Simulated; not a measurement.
## Bi2Te3 (Tellurobismuthite): band edges, effective masses and transport

Wanted: the gap, valleys, effective masses and constant-relaxation-time transport of Bi2Te3 (Tellurobismuthite).

Calculated with an electronic-structure code; DFT PBEsol, scalar-relativistic, plane waves, PAW.

**Measured values to reproduce.**

For Bi2Te3, rhombohedral tetradymite (crushed melt-grown single crystal, 300 K), “Unusual non saturating Giant Magneto-resistance in single crystalline Bi2Te3 topological insulator” (2016, arxiv:1611.02859) gives, by powder XRD, Rietveld refinement: lattice constant a (a, hexagonal setting) 4.3866 ± 0.0002 Å; lattice constant c (c, hexagonal setting) 30.4978 ± 0.0013 Å.

For Bi2Te3, rhombohedral (individual Bi2Te3, 300 K), “Metavalently bonded tellurides: the essence of improved thermoelectric performance in elemental Te” (2024, pmc:11014947) gives, by FTIR optical absorption: band gap (indirect optical gap from Tauc plot) 0.14 eV [Tauc-plot optical gap of a polycrystalline sample; carrier density not given …].

Report form: the programs' logs are mostly left out.

### Step 1. Starting point

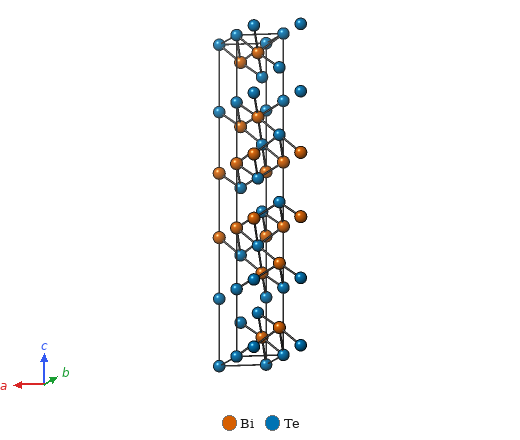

The cell as given, from a free direction (bismuth orange, tellurium blue). 1×2×1 cells are drawn. This picture shows the conventional cell, with its axes. Bonds to atoms that aren't drawn are left out. Some periodic images of atoms are drawn too.

### Step 2. A first look on a coarse mesh

A coarse mesh with broad smearing shows cheaply whether there is a gap and how far the cell is from rest. The later settings follow from it.

input.yaml

```yaml
crystal:
  lattice:
    - [2.193, 1.266129, 10.165667]
    - [-2.193, 1.266129, 10.165667]
    - [0.0, -2.532258, 10.165667]
  atoms:
    - { symbol: Bi, position: [0.4, 0.4, 0.4] }
    - { symbol: Bi, position: [0.6, 0.6, 0.6] }
    - { symbol: Te, position: [1.0, 0.0, 0.0] }
    - { symbol: Te, position: [0.2095, 0.2095, 0.2095] }
    - { symbol: Te, position: [0.7905, 0.7905, 0.7905] }
kpoints:
  mp_grid: { grid: [6, 6, 6] }
hamiltonian:
  xc: pbesol
scf:
  occupations: { method: gaussian, width: 0.1 }
output:
  forces: true
  stress: true
  eigenvalues: true
```

On the command line:

```console
> dft run input.yaml --threads 16 --pin off --max-ram 61440MiB --backend cuda --events-out ev --progress --plain --runs-dir out
```

Wall time 1.5 s (1 × NVIDIA GB200 with 16 threads of Arm Neoverse V2, shared host); peak memory 1.1 GiB; 2.2 s of CPU time.

Numbers from this step:

| Item | Value |
| --- | --- |
| free energy | -45189.6531 eV |
| energy at zero smearing | -45189.6530 eV |
| pressure | -0.6015 GPa |
| energy per atom | -9037.9306 eV |
| volume per atom | 33.87 Å³ |
| VBM k | 0, 0, 0 |
| CBM k | 0, 0, 0 |
| gap on the ground-state mesh | 0.2391 eV |
| direct gap on the ground-state mesh | 0.2391 eV |

Force by atom:

```
atom  x (eV/Å)  y (eV/Å)  z (eV/Å)   size
 Bi1     0.000     0.000     0.035  0.035
 Bi2     0.000     0.000    -0.035  0.035
 Te3     0.000     0.000     0.000  0.000
 Te4     0.000     0.000     0.110  0.110
 Te5     0.000     0.000    -0.110  0.110
```

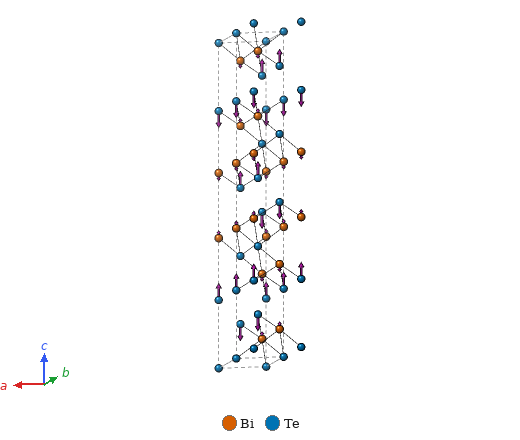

Force as arrows, the longest 0.110 eV/Å. Bonds to atoms that aren't drawn are left out. 1×2×1 conventional cells are drawn. Some periodic images of atoms are drawn too.

The cell starts near rest (-0.6 GPa), and the mesh shows a gap of 0.24 eV.

### Step 3. Relaxation

Band edges move by tens of meV for each per cent of volume, so cell and ions are relaxed before anything is read from the bands.

input.yaml, the sections that differ from step 2:

```yaml
kpoints:
  mp_grid: { grid: [9, 9, 9] }
scf:
  occupations: { method: gaussian, width: 0.01 }
relax:
  adjacent_minimum: "off"
  f_tol: 0.005
  max_steps: 80
  cell: { stress_tol: 0.05 }
# crystal, hamiltonian, output: as in step 2
```

It took 4.1 s on 1 × NVIDIA GB200 with 16 threads; peak memory 1.1 GiB.

The steps of the relaxation:

```csv
step,energy less that of the first step (eV),largest force component (eV/Å),pressure (GPa),volume (Å³)
1,0.0000,0.1223,-0.60,169.36
2,-0.0013,0.1251,0.57,166.61
3,-0.0050,0.0003,-0.01,167.98
4,-0.0047,0.0003,-0.01,167.98
```

The log counts 1 steps on a newly chosen plane-wave basis, not all of them marked here; energy and pressure can jump at such steps.

The run keeps the 12 symmetry operations that it works with, so distortions that break them were not tested.

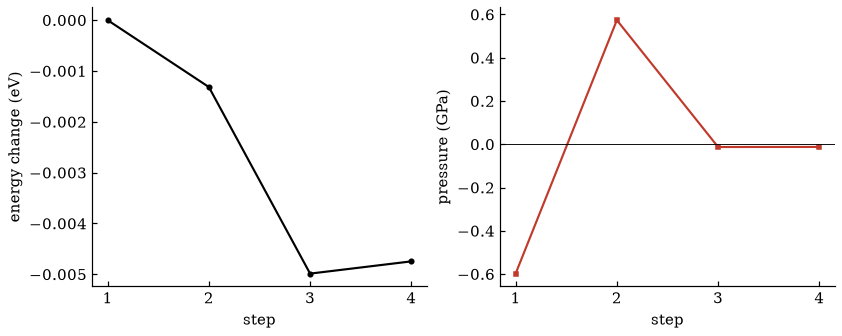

Energy and pressure along the relaxation.

```
conventional cell, symmetrised  before   after  change
                         a (Å)   4.386   4.382  -0.1 %
                         b (Å)   4.386   4.382  -0.1 %
                         c (Å)  30.497  30.309  -0.6 %
              volume (Å³/atom)   33.87   33.60  -0.8 %
```

The atoms that moved most (Å, as changes of fractional coordinates times the final cell):

| atom | dx | dy | dz | length |
| --- | --- | --- | --- | --- |
| Te4 | 0.000 | 0.000 | 0.014 | 0.014 |
| Te5 | 0.000 | 0.000 | -0.014 | 0.014 |

The relaxed structure:

```xyz
5
Lattice="2.1908 1.2649 10.1029 -2.1908 1.2649 10.1029 0.0000 -2.5298 10.1029" Properties=species:S:1:pos:R:3 pbc="T T T"
Bi    0.0000    0.0000   12.1191
Bi    0.0000    0.0000   18.1896
Te    2.1908    1.2649   10.1029
Te    0.0000    0.0000    6.3640
Te    0.0000    0.0000   23.9446
```

This step gave:

```
free energy                         : -45189.6585 eV
pressure                            : -0.01245 GPa
energy per atom                     : -9037.9317 eV
volume per atom                     : 33.60 Å³
gap on the ground-state mesh        : 0.2148 eV
direct gap on the ground-state mesh : 0.2148 eV
```

The relaxation ends with a largest force component of 3.1e-4 eV/Å and a pressure of -0.01 GPa.

### Step 4. Tight relaxation

The runs that follow take small differences, which need a base closer to rest than an ordinary relaxation gives.

input.yaml, the sections that differ from step 3:

```yaml
crystal:
  lattice:
    - [2.190834247, 1.2648787422, 10.1028720451]
    - [-2.190834247, 1.2648787422, 10.1028720451]
    - [0.0, -2.5297574845, 10.1028720451]
  atoms:
    - { symbol: Bi, position: [0.3998552439, 0.3998552439, 0.3998552439] }
    - { symbol: Bi, position: [0.6001447561, 0.6001447561, 0.6001447561] }
    - { symbol: Te, position: [1.0, 0.0, 0.0] }
    - { symbol: Te, position: [0.2099732729, 0.2099732729, 0.2099732729] }
    - { symbol: Te, position: [0.7900267271, 0.7900267271, 0.7900267271] }
relax:
  adjacent_minimum: "off"
  f_tol: 0.001
  max_steps: 60
  cell: { stress_tol: 0.01 }
# kpoints, hamiltonian, scf, output: as in step 3
```

The job ended after 4.6 s (1 × NVIDIA GB200 with 16 threads; peak memory 1.1 GiB).

Little changed from the start: no atom moved by 0.005 Å and no cell edge by 0.1 %.

This step gave:

```yaml
pressure: 9.89e-4 GPa
volume_per_atom: 33.58 Å³
gap_on_the_ground_state_mesh: 0.2140 eV
direct_gap_on_the_ground_state_mesh: 0.2140 eV
```

Between step 3 and this run (other force threshold) the value for the gap on the ground-state mesh moves from 0.215 eV to 0.214 eV.

### Step 5. Bands over the whole zone

A mesh of 12×12×12 points at fixed density shows where the extrema lie and feeds the interpolation.

input.yaml

```yaml
crystal:
  lattice:
    - [2.190664014, 1.2647804581, 10.1004642698]
    - [-2.190664014, 1.2647804581, 10.1004642698]
    - [0.0, -2.5295609163, 10.1004642698]
  atoms:
    - { symbol: Bi, position: [0.3998647033, 0.3998647033, 0.3998647033] }
    - { symbol: Bi, position: [0.6001352967, 0.6001352967, 0.6001352967] }
    - { symbol: Te, position: [1.0, 0.0, 0.0] }
    - { symbol: Te, position: [0.2099484245, 0.2099484245, 0.2099484245] }
    - { symbol: Te, position: [0.7900515755, 0.7900515755, 0.7900515755] }
kpoints:
  mp_grid: { grid: [9, 9, 9] }
  band_path:
    path:
      - [[0.0, 0.0, 0.0], [0.5, 0.0, 0.0], [0.5, 0.17712004, -0.17712004]]
      - [[0.82287996, 0.5, 0.17712004], [0.5, 0.5, 0.5], [0.0, 0.0, 0.0], [0.33856002, 0.0, -0.33856002]]
      - [[0.66143998, 0.33856002, 0.0], [0.5, 0.5, 0.0], [0.66143998, 0.66143998, 0.17712004], [0.5, 0.5, 0.5]]
    npoints: 8
hamiltonian:
  xc: pbesol
scf:
  occupations: { method: gaussian, width: 0.01 }
  n_extra_bands: 11
output:
  eigenvalues: true
  boltztrap: { nscf_kmesh: [12, 12, 12] }
checkpoint:
  read: start.run
  write: ck
  compress: false
  write_wavefunctions: false
  write_every: 100000
```

Wall time 2.4 s (1 × NVIDIA GB200 with 16 threads); peak memory 1.2 GiB; 6.5 s of CPU time.

Electronic bands along the path, in eV, zero at the Fermi level of the run; v1 is the highest filled band, c1 the lowest empty one:

```csv
point,v4,v3,v2,v1,c1,c2,c3,c4
Γ,-1.83,-0.99,-0.99,-0.11,0.11,0.53,0.53,1.81
L,-3.05,-2.51,-1.03,-0.61,0.44,0.97,2.64,2.71
B1,-2.69,-2.05,-1.07,-0.86,1.13,1.38,2.46,3.19
jump to B,-2.69,-2.05,-1.07,-0.86,1.13,1.38,2.46,3.19
Z,-1.55,-1.28,-1.28,-0.55,0.67,1.02,1.02,1.55
Γ,-1.83,-0.99,-0.99,-0.11,0.11,0.53,0.53,1.81
X,-3.11,-1.73,-1.47,-0.73,1.01,1.94,1.99,3.58
jump to Q,-3.11,-1.73,-1.47,-0.73,1.01,1.94,1.99,3.58
F,-2.11,-1.94,-1.66,-1.04,0.79,1.37,1.98,2.56
P1,-2.58,-1.47,-1.44,-1.32,1.11,1.17,1.61,2.47
Z,-1.55,-1.28,-1.28,-0.55,0.67,1.02,1.02,1.55
```

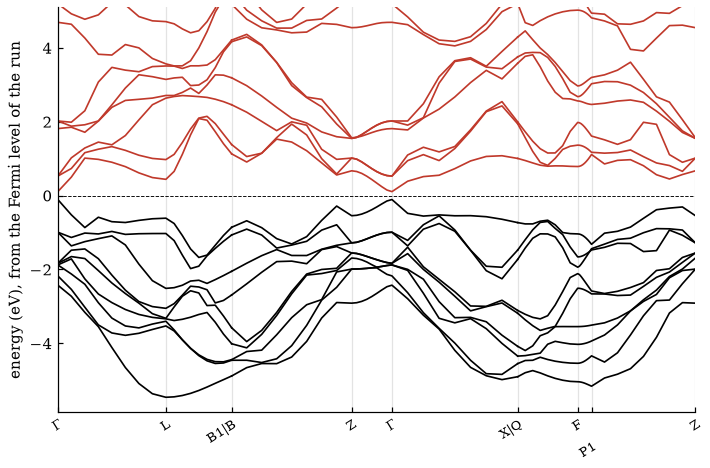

Electronic bands along the path; lines of filled and empty bands in two colours.

On this path the gap is direct, 0.21 eV, with the valence top at Γ and the conduction bottom at Γ.

### Step 6. Locating the extrema

An extremum need not lie on a mesh point. Small steps around each candidate give slope and curvature, and a Newton step moves towards the true extremum.

input.yaml, the sections that differ from step 5:

```yaml
kpoints:
  mp_grid: { grid: [9, 9, 9] }
output:
  eigenvalues: true
  eigenstates:
    kpoints:
      - [0.25, 0.333333333, 0.333333333]
      - [0.274244129, 0.309089204, 0.333333333]
      - [0.263997355, 0.347330688, 0.305338624]
      - [0.361782072, 0.445115405, 0.445115405]
      - [0.277040813, 0.326087769, 0.313538085]
      - [0.257245564, 0.306292521, 0.353128582]
      - [0.34618505, 0.395232006, 0.412375195]
      - [0.188101327, 0.237148284, 0.254291472]
      [... 30 more points cut here ...]
# crystal, hamiltonian, scf, checkpoint: as in step 5
```

It took 2.5 s on 1 × NVIDIA GB200 with 16 threads; peak memory 1.1 GiB.

### Step 7. Search between mesh points

input.yaml, the sections that differ from step 6:

```yaml
output:
  eigenvalues: true
  eigenstates:
    kpoints:
      - [0.193983121, 0.23841018, 0.23841018]
      - [0.202064497, 0.230328803, 0.23841018]
      - [0.198648906, 0.243075965, 0.22907861]
      - [0.231243812, 0.275670871, 0.275670871]
      - [0.202996725, 0.235994992, 0.231811764]
      - [0.196398309, 0.229396576, 0.245008596]
      - [0.226044804, 0.259043071, 0.264757467]
      - [0.17335023, 0.206348497, 0.212062893]
      [... 30 more points cut here ...]
# crystal, kpoints, hamiltonian, scf, checkpoint: as in step 6
```

Wall time 2.3 s (1 × NVIDIA GB200 with 16 threads); peak memory 1.1 GiB; 3.9 s of CPU time.

### Step 8. Curvature at the band edges

The curvature is taken from levels at small steps around each extremum, in 13 directions and at two step lengths.

input.yaml, the sections that differ from step 7:

```yaml
output:
  eigenvalues: true
  eigenstates:
    kpoints:
      - [0.0, 0.0, 0.0]
      - [0.00278924, -0.00278924, 0.0]
      - [0.001610368, 0.001610368, -0.003220737]
      - [0.012860311, 0.012860311, 0.012860311]
      - [0.003110993, -0.000833588, -0.002277405]
      - [0.000833588, -0.003110993, 0.002277405]
      - [0.011065903, 0.007121322, 0.009093613]
      - [-0.007121322, -0.011065903, -0.009093613]
      [... 257 more points cut here ...]
# crystal, kpoints, hamiltonian, scf, checkpoint: as in step 7
```

Elapsed: 2.5 s, on 1 × NVIDIA GB200 with 16 threads; peak memory 1.3 GiB; 8.2 s of CPU time.

Numbers from this step:

```
gap                             : 0.214 eV
least direct gap at the extrema : 0.214 eV
```

Principal masses from central differences at 0.008 and 0.03 1/Å; none where several bands meet, where no mass tensor could be fitted or where the gap at the point is too small for a parabola; further search points (duplicates, points on the flank of a listed extremum, points without a mass tensor) are left out. Band extrema:

```csv
band,point,k1,k2,k3,valleys in the zone,degeneracy,E - E_VBM (eV),direct gap there (eV),m1 (m_e),m2 (m_e),m3 (m_e),DOS mass of one valley (m_e),conductivity mass (m_e),non-parabolicity (1/eV)
conduction,"(0,0,0)",0,0,0,1,1,0.214,0.214,0.0692,0.0692,0.113,0.0814,0.0794,3.9
conduction,"(0,0,-0.5)",0,0,-0.5,3,1,0.5475,1.053,0.0632,0.101,1.91,0.23,0.114,1.4
valence,"(0,0,0)",0,0,0,1,1,0,0.214,0.0544,0.0544,0.12,0.0709,0.0665,3.5
valence,"(0.31,0.39,0.39)",0.3096,0.3894,0.3894,6,1,-0.1087,0.5872,0.0825,0.102,0.252,0.128,0.116,2.1
```

Cartesian directions of the cell. Directional masses, by row:

```
      band             point  branch from the edge  offset from the edge (eV)  m along 100 (m_e)  m along 010 (m_e)  m along 001 (m_e)  m along 110 (m_e)  m along 101 (m_e)  m along 011 (m_e)  m along 111 (m_e)
conduction           (0,0,0)                     1                          0              0.069              0.069              0.111              0.069              0.086             0.0865             0.0792
conduction        (0,0,-0.5)                     1                          0             0.0631               1.43              0.103              0.121             0.0785              0.257              0.127
   valence           (0,0,0)                     1                          0             0.0543             0.0543              0.119             0.0543             0.0751             0.0754             0.0664
   valence  (0.31,0.39,0.39)                     1                          0                0.1             0.0876              0.223              0.105              0.116              0.114              0.107
```

The refined gap is 0.214 eV, within a few meV of the value on the ground-state mesh. Spin–orbit coupling is left out, and with these heavy atoms it can move the edges and change the masses.

[end of part 1 of 2]

[Launcher and loader lines and one remark on files are left out of these logs.]

[Logs are printed without paths, hosts, clocks, repeated set-up lines and the standing remarks that a program may print on its own settings, such as how far it seeks lower states.]

[Hosts, paths, dates, database ids (printed as entryN), source tags and the programs' standing remarks are cut or masked in the printed files.]
